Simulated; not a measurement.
**AlNH₂O: geometry relaxation**

- system: AlNH₂O
- method: RKS PBE0-D4/def2-TZVP

Figures and captions count atoms from 1; the log counts them from 0 in places.

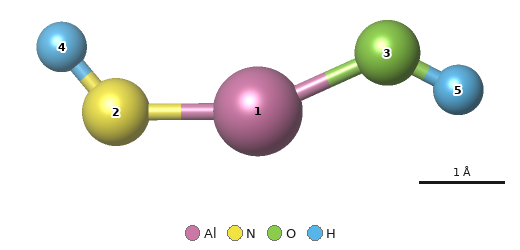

Figure 1. The input geometry (ball-and-stick view, seen on its broad side; atoms are numbered from 1 in the order of the input). Sticks mark near contacts. Bond lengths as drawn: Al–N 1.69 Å, Al–O 1.70 Å, H–N 1.01 Å and H–O 0.95 Å.

## Summary

```json
{"quantity": "outcome", "value": "converged"}
{"quantity": "total energy", "value": "−10161.1651 eV"}
{"quantity": "mean-field energy", "value": "−10161.1070 eV"}
{"quantity": "dispersion energy", "value": "−0.0581 eV"}
{"quantity": "SCF solution under orbital rotations", "value": "stable"}
{"quantity": "largest force (length of the vector) at the end", "value": "0.003 eV/Å"}
{"quantity": "dipole moment", "value": "3.68 D"}
{"quantity": "hardware", "value": "8 threads of Intel Xeon, 31 GiB of memory available, shared host"}
{"quantity": "wall time", "value": "3.4 s (CPU time 18 s)"}
{"quantity": "peak memory", "value": "0.58 GiB"}
```

## Input file
```yaml
crystal:
  periodic: [false, false, false]
  atoms:
    - {symbol: Al, position_ang: [-0.948901, 1.032560, 0.117412]}
    - {symbol: N, position_ang: [-1.571273, 0.930267, -1.448991]}
    - {symbol: O, position_ang: [-0.952867, 1.451360, 1.764653]}
    - {symbol: H, position_ang: [-2.436156, 1.292204, -1.821706]}
    - {symbol: H, position_ang: [-0.245418, 1.337171, 2.393614]}
basis:
  gaussian: {orbitals: def2-TZVP}
hamiltonian: {xc: pbe0, dispersion: d4}
relax: {f_tol: 0.005, max_steps: 200}
```

Command:
```bash
dft run in.yaml --threads 8 --pin off --events-out ev --progress --plain --max-ram 19148MiB
```

## What the program printed
```
Functional definition: PBE0
  name "PBE0"
  cite "Adamo & Barone, J. Chem. Phys. 110, 6158 (1999) doi:10.1063/1.478522"
  cite "Perdew, Burke & Ernzerhof, Phys. Rev. Lett. 77, 3865 (1996) doi:10.1103/PhysRevLett.77.3865"
  parent pbe
  parameter a = 0.25
  parameter kappa = 0.804
  parameter beta = 0.06672455060314922
  exchange = (1 - a)*pbe_x(kappa = kappa, mu = beta*pi^2/3) + a*exact_x
  correlation = pbe_c(beta = beta)
673 factors; their error is unknown
mean field evaluation 1: about -10143.9445 eV, gradient 9.2e1 eV
mean field evaluation 2: about -10060.2600 eV, gradient 1.6e2 eV
mean field evaluation 4: about -10159.8220 eV, gradient 2.0e1 eV
mean field evaluation 8: about -10160.6272 eV, gradient 1.0e-1 eV
mean field evaluation 16: about -10160.6467 eV, gradient 4.3e-4 eV
mean field -10160.64665385 eV, -373.3968773953 hartree, gradient 1.3e-5 eV, S^2 0.000000; 0 other end points of the search recorded, 0 dependent functions left out
the calculation of the forces begins
reference -10160.64668150 eV, -373.3968784113 hartree; 15, 15 occupied and 96, 96 virtual orbitals, 673 factors
relax step   1: F+E_penalty+E_count = -10160.70464929 eV  Δ(F+E_penalty+E_count) = +0.000e0 eV  max|allowed force component| = 1.889e0 eV/Å  Δτ_max = 0.0000 Å  (31 SCF iters, accepted)
these checks for a lower state are left out or cut short: starts, cluster_reference, orbital_swaps, neighbouring_geometries, increment
673 factors; their error is unknown
mean field -10160.82718642 eV, -373.4035118449 hartree, gradient 2.4e-5 eV, S^2 0.000000; 0 other end points of the search recorded, 0 dependent functions left out
the calculation of the forces begins
reference -10160.82721331 eV, -373.4035128331 hartree; 15, 15 occupied and 96, 96 virtual orbitals, 673 factors
relax step   2: F+E_penalty+E_count = -10160.88507978 eV  Δ(F+E_penalty+E_count) = -1.804e-1 eV  max|allowed force component| = 1.256e0 eV/Å  Δτ_max = 0.1090 Å  (31 SCF iters, accepted)
these checks for a lower state are left out or cut short: starts, cluster_reference, orbital_swaps, neighbouring_geometries, increment
673 factors; their error is unknown
mean field evaluation 32: about -10161.0308 eV, gradient 4.5e-5 eV
mean field -10161.03077544 eV, -373.4109936034 hartree, gradient 1.2e-5 eV, S^2 0.000000; 0 other end points of the search recorded, 0 dependent functions left out
the calculation of the forces begins
reference -10161.03080190 eV, -373.4109945759 hartree; 15, 15 occupied and 96, 96 virtual orbitals, 673 factors
relax step   3: F+E_penalty+E_count = -10161.08859804 eV  Δ(F+E_penalty+E_count) = -2.035e-1 eV  max|allowed force component| = 5.030e-1 eV/Å  Δτ_max = 0.1948 Å  (37 SCF iters, accepted)
these checks for a lower state are left out or cut short: starts, cluster_reference, orbital_swaps, neighbouring_geometries, increment
673 factors; their error is unknown
mean field -10161.04240929 eV, -373.4114211395 hartree, gradient 1.3e-5 eV, S^2 0.000000; 0 other end points of the search recorded, 0 dependent functions left out
the calculation of the forces begins
reference -10161.04243621 eV, -373.4114221286 hartree; 15, 15 occupied and 96, 96 virtual orbitals, 673 factors
relax step   4: F+E_penalty+E_count = -10161.10025814 eV  Δ(F+E_penalty+E_count) = -1.166e-2 eV  max|allowed force component| = 1.790e0 eV/Å  Δτ_max = 0.1901 Å  (37 SCF iters, accepted)
these checks for a lower state are left out or cut short: starts, cluster_reference, orbital_swaps, neighbouring_geometries, increment
673 factors; their error is unknown
mean field -10161.10400768 eV, -373.4136848385 hartree, gradient 1.3e-5 eV, S^2 0.000000; 0 other end points of the search recorded, 0 dependent functions left out
the calculation of the forces begins
reference -10161.10403427 eV, -373.4136858157 hartree; 15, 15 occupied and 96, 96 virtual orbitals, 673 factors
relax step   5: F+E_penalty+E_count = -10161.16203221 eV  Δ(F+E_penalty+E_count) = -6.177e-2 eV  max|allowed force component| = 1.362e-1 eV/Å  Δτ_max = 0.1052 Å  (37 SCF iters, accepted)
these checks for a lower state are left out or cut short: starts, cluster_reference, orbital_swaps, neighbouring_geometries, increment
673 factors; their error is unknown
mean field -10161.10558817 eV, -373.4137429203 hartree, gradient 1.0e-5 eV, S^2 0.000000; 0 other end points of the search recorded, 0 dependent functions left out
the calculation of the forces begins
reference -10161.10561477 eV, -373.4137438980 hartree; 15, 15 occupied and 96, 96 virtual orbitals, 673 factors
relax step   6: F+E_penalty+E_count = -10161.16366070 eV  Δ(F+E_penalty+E_count) = -1.628e-3 eV  max|allowed force component| = 3.620e-2 eV/Å  Δτ_max = 0.0349 Å  (32 SCF iters, accepted)
these checks for a lower state are left out or cut short: starts, cluster_reference, orbital_swaps, neighbouring_geometries, increment
673 factors; their error is unknown
mean field evaluation 64: about -10161.1061 eV, gradient 1.6e-5 eV
mean field -10161.10613764 eV, -373.4137631132 hartree, gradient 1.6e-5 eV, S^2 0.000000; 0 other end points of the search recorded, 0 dependent functions left out
the calculation of the forces begins
reference -10161.10616414 eV, -373.4137640868 hartree; 15, 15 occupied and 96, 96 virtual orbitals, 673 factors
relax step   7: F+E_penalty+E_count = -10161.16421275 eV  Δ(F+E_penalty+E_count) = -5.520e-4 eV  max|allowed force component| = 5.551e-2 eV/Å  Δτ_max = 0.0378 Å  (33 SCF iters, accepted)
these checks for a lower state are left out or cut short: starts, cluster_reference, orbital_swaps, neighbouring_geometries, increment
673 factors; their error is unknown
mean field -10161.10670120 eV, -373.4137838235 hartree, gradient 1.3e-5 eV, S^2 0.000000; 0 other end points of the search recorded, 0 dependent functions left out
the calculation of the forces begins
reference -10161.10672772 eV, -373.4137847982 hartree; 15, 15 occupied and 96, 96 virtual orbitals, 673 factors
relax step   8: F+E_penalty+E_count = -10161.16478068 eV  Δ(F+E_penalty+E_count) = -5.679e-4 eV  max|allowed force component| = 4.434e-2 eV/Å  Δτ_max = 0.0161 Å  (30 SCF iters, accepted)
these checks for a lower state are left out or cut short: starts, cluster_reference, orbital_swaps, neighbouring_geometries, increment
673 factors; their error is unknown
mean field -10161.10677980 eV, -373.4137867121 hartree, gradient 1.6e-5 eV, S^2 0.000000; 0 other end points of the search recorded, 0 dependent functions left out
the calculation of the forces begins
reference -10161.10680637 eV, -373.4137876884 hartree; 15, 15 occupied and 96, 96 virtual orbitals, 673 factors
relax step   9: F+E_penalty+E_count = -10161.16490149 eV  Δ(F+E_penalty+E_count) = -1.208e-4 eV  max|allowed force component| = 6.662e-2 eV/Å  Δτ_max = 0.0166 Å  (32 SCF iters, accepted)
these checks for a lower state are left out or cut short: starts, cluster_reference, orbital_swaps, neighbouring_geometries, increment
673 factors; their error is unknown
mean field -10161.10699728 eV, -373.4137947044 hartree, gradient 1.4e-5 eV, S^2 0.000000; 0 other end points of the search recorded, 0 dependent functions left out
the calculation of the forces begins
reference -10161.10702381 eV, -373.4137956793 hartree; 15, 15 occupied and 96, 96 virtual orbitals, 673 factors
relax step  10: F+E_penalty+E_count = -10161.16511198 eV  Δ(F+E_penalty+E_count) = -2.105e-4 eV  max|allowed force component| = 7.380e-3 eV/Å  Δτ_max = 0.0060 Å  (32 SCF iters, accepted)
these checks for a lower state are left out or cut short: starts, cluster_reference, orbital_swaps, neighbouring_geometries, increment
673 factors; their error is unknown
mean field -10161.10700661 eV, -373.4137950470 hartree, gradient 1.3e-5 eV, S^2 0.000000; 0 other end points of the search recorded, 0 dependent functions left out
the calculation of the forces begins
reference -10161.10703313 eV, -373.4137960219 hartree; 15, 15 occupied and 96, 96 virtual orbitals, 673 factors
relax step  11: F+E_penalty+E_count = -10161.16511972 eV  Δ(F+E_penalty+E_count) = -7.740e-6 eV  max|allowed force component| = 2.513e-3 eV/Å  Δτ_max = 0.0029 Å  (32 SCF iters, accepted)
673 factors; their error is unknown
mean field evaluation 96: about -10144.3677 eV, gradient 9.2e1 eV
```

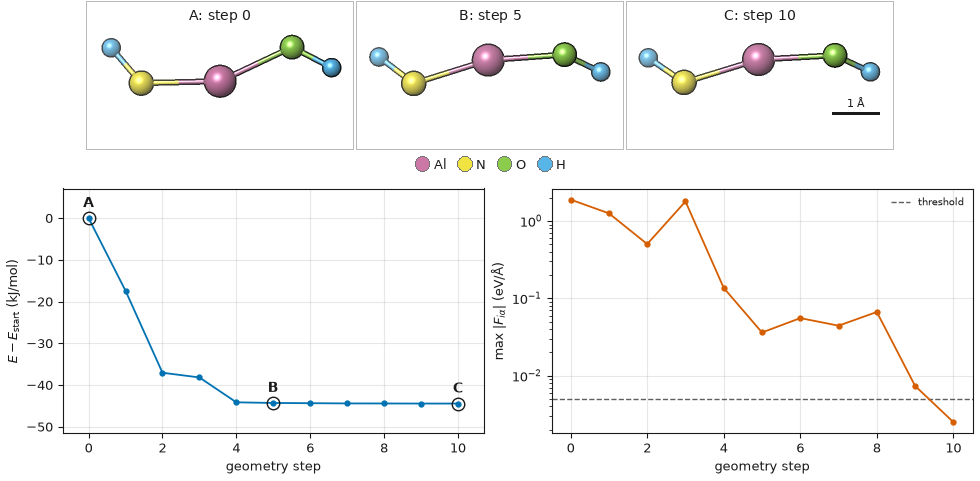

Figure 2. Frames of the relaxation (ball-and-stick view, seen at a tilt) above the curves, on which the letters mark them (the first geometry is step 0 here and step 1 in the log).

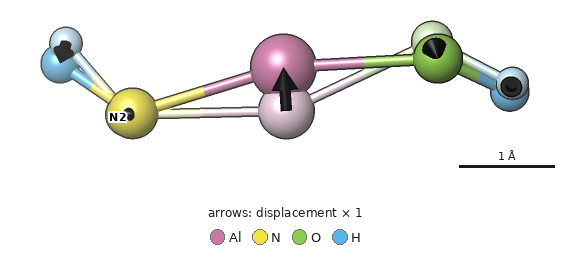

Figure 3. Start (faint) and end (solid) with the displacements as black arrows, at true length (ball-and-stick view, seen at a tilt). The two geometries are laid on each other by the best rigid fit. Al1 moves most after the best rigid fit: 0.46 Å. Largest moves by element: Al 0.46 Å, O 0.35 Å, H 0.27 Å, N 0.10 Å. Distances before and after: Al1–O3 1.700 → 1.673 Å, Al1–N2 1.689 → 1.665 Å. Among the angles that change: N2–Al1–O3 155.9° → 163.4°, Al1–N2–H4 129.6° → 126.5°, Al1–O3–H5 127.5° → 129.8°. After 10 geometry steps the energy has fallen by 44.4 kJ/mol. The largest force component goes from 1.9 to 0.0025 eV/Å. (Atoms are counted from 1 in the order of the input.)

```
mean field -10161.10700661 eV, -373.4137950470 hartree, gradient 5.4e-5 eV, S^2 0.000000; 1 other end points of the search recorded, 0 dependent functions left out
the calculation of the forces begins
reference -10161.10703313 eV, -373.4137960219 hartree; 15, 15 occupied and 96, 96 virtual orbitals, 673 factors
Total energy: -10161.16514625 eV, -373.4159316396 hartree
Atom 0 at    -1.364932     1.221346     0.249335 Å, force     0.001213    -0.001114     0.000951 eV/Å
Atom 1 at    -1.634801     0.817958    -1.343575 Å, force    -0.000345     0.001095     0.001384 eV/Å
Atom 2 at    -0.891085     1.189055     1.853959 Å, force    -0.002513    -0.000645    -0.001184 eV/Å
Atom 3 at    -2.188805     1.337054    -2.009921 Å, force    -0.000199    -0.000196    -0.001459 eV/Å
Atom 4 at    -0.074991     1.478150     2.255184 Å, force     0.001843     0.000861     0.000308 eV/Å
Dipole moment:     0.239006     0.411505     0.599605 e Å
```

## Trajectory as extended XYZ (Å, eV, eV/Å), 11 frames, from step=1 to step=11
```
5
Properties=species:S:1:pos:R:3:forces:R:3 step=1 energy=-10160.70465
Al   -0.9489    1.0326    0.1174   -1.8886   0.8220  -0.5833
N    -1.5713    0.9303   -1.4490    1.1991  -0.4661   0.7414
O    -0.9529    1.4514    1.7647    0.6167  -0.4778  -0.5919
H    -2.4362    1.2922   -1.8217   -0.0137   0.1001   0.2214
H    -0.2454    1.3372    2.3936    0.0866   0.0218   0.2125
5
Properties=species:S:1:pos:R:3:forces:R:3 step=2 energy=-10160.88508
Al   -1.0415    1.0867    0.1364   -1.2559   0.6252  -0.0378
N    -1.5587    0.9204   -1.4457    0.7293  -0.3285   0.3525
O    -0.9463    1.4398    1.7926    0.6285  -0.4057  -0.4350
H    -2.4090    1.2742   -1.8588    0.0075   0.0665   0.1136
H    -0.1991    1.3224    2.3805   -0.1093   0.0425   0.0067
5
Properties=species:S:1:pos:R:3:forces:R:3 step=3 energy=-10161.08860
Al   -1.2045    1.1842    0.1801   -0.5030   0.2579   0.1478
N    -1.5376    0.8985   -1.4306    0.2047  -0.1057   0.1141
O    -0.9235    1.4014    1.8244    0.0223  -0.1493  -0.4462
H    -2.3549    1.2502   -1.9142    0.0820   0.0064   0.0353
H    -0.1341    1.3092    2.3452    0.1941  -0.0092   0.1490
5
Properties=species:S:1:pos:R:3:forces:R:3 step=4 energy=-10161.10026
Al   -1.3828    1.1948    0.2449    0.0376   0.0465  -0.0546
N    -1.5579    0.8340   -1.3846   -0.6452   0.4871  -0.3834
O    -0.9310    1.2690    1.8595    1.7295   0.2428   0.7479
H    -2.2458    1.3228   -1.9871    0.6684  -0.4793   0.5732
H    -0.0371    1.4229    2.2722   -1.7904  -0.2970  -0.8830
5
Properties=species:S:1:pos:R:3:forces:R:3 step=5 energy=-10161.16203
Al   -1.3597    1.1968    0.2383    0.0694   0.0345   0.0711
N    -1.6478    0.7880   -1.3551   -0.1069   0.1326  -0.0998
O    -0.8796    1.1937    1.8407   -0.0489  -0.0303  -0.0153
H    -2.1829    1.3707   -1.9926    0.0893  -0.1362   0.0908
H    -0.0847    1.4944    2.2737   -0.0029  -0.0007  -0.0468
5
Properties=species:S:1:pos:R:3:forces:R:3 step=6 energy=-10161.16366
Al   -1.3575    1.2173    0.2385    0.0132  -0.0010   0.0224
N    -1.6203    0.8073   -1.3576   -0.0244   0.0307   0.0043
O    -0.8957    1.2121    1.8447    0.0095  -0.0111   0.0326
H    -2.2033    1.3428   -1.9875    0.0100  -0.0217  -0.0362
H    -0.0779    1.4641    2.2668   -0.0083   0.0031  -0.0232
5
Properties=species:S:1:pos:R:3:forces:R:3 step=7 energy=-10161.16421
Al   -1.3560    1.2113    0.2403    0.0391   0.0023   0.0555
N    -1.6540    0.7941   -1.3465   -0.0184   0.0326  -0.0173
O    -0.8805    1.1798    1.8441   -0.0209  -0.0049  -0.0003
H    -2.1783    1.3615   -1.9994    0.0015  -0.0278  -0.0155
H    -0.0859    1.4968    2.2665   -0.0014  -0.0021  -0.0224
5
Properties=species:S:1:pos:R:3:forces:R:3 step=8 energy=-10161.16478
Al   -1.3574    1.2181    0.2438   -0.0052  -0.0149  -0.0443
N    -1.6417    0.8044   -1.3473   -0.0103   0.0378   0.0301
O    -0.8879    1.1872    1.8488    0.0153   0.0036   0.0270
H    -2.1871    1.3491   -2.0022    0.0136  -0.0213   0.0021
H    -0.0806    1.4847    2.2618   -0.0134  -0.0052  -0.0148
5
Properties=species:S:1:pos:R:3:forces:R:3 step=9 energy=-10161.16490
Al   -1.3590    1.2155    0.2477   -0.0095   0.0335   0.0510
N    -1.6370    0.8198   -1.3430   -0.0130  -0.0146  -0.0666
O    -0.8925    1.1922    1.8545    0.0033  -0.0110  -0.0020
H    -2.1903    1.3379   -2.0109    0.0128  -0.0092   0.0144
H    -0.0759    1.4782    2.2567    0.0064   0.0013   0.0033
5
Properties=species:S:1:pos:R:3:forces:R:3 step=10 energy=-10161.16511
Al   -1.3627    1.2201    0.2485   -0.0031   0.0032   0.0009
N    -1.6372    0.8163   -1.3433   -0.0011  -0.0010  -0.0071
O    -0.8905    1.1880    1.8533    0.0017  -0.0014   0.0074
H    -2.1879    1.3391   -2.0095    0.0003  -0.0012  -0.0021
H    -0.0762    1.4801    2.2559    0.0022   0.0003   0.0009
5
Properties=species:S:1:pos:R:3:forces:R:3 step=11 energy=-10161.16512
Al   -1.3649    1.2213    0.2493    0.0012  -0.0011   0.0010
N    -1.6348    0.8180   -1.3436   -0.0003   0.0011   0.0014
O    -0.8911    1.1891    1.8540   -0.0025  -0.0006  -0.0012
H    -2.1888    1.3371   -2.0099   -0.0002  -0.0002  -0.0015
H    -0.0750    1.4782    2.2552    0.0018   0.0009   0.0003
```

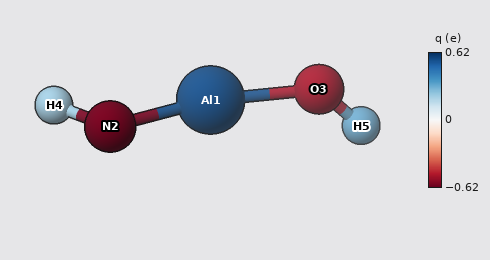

Figure 4. Mulliken charges, as the colour of each atom (ball-and-stick view, seen at a tilt; atoms are numbered from 1 in the order of the input; Mulliken charges depend strongly on the basis). By element: Al +0.55, N −0.59, O −0.51 and H +0.22 to +0.33 e.
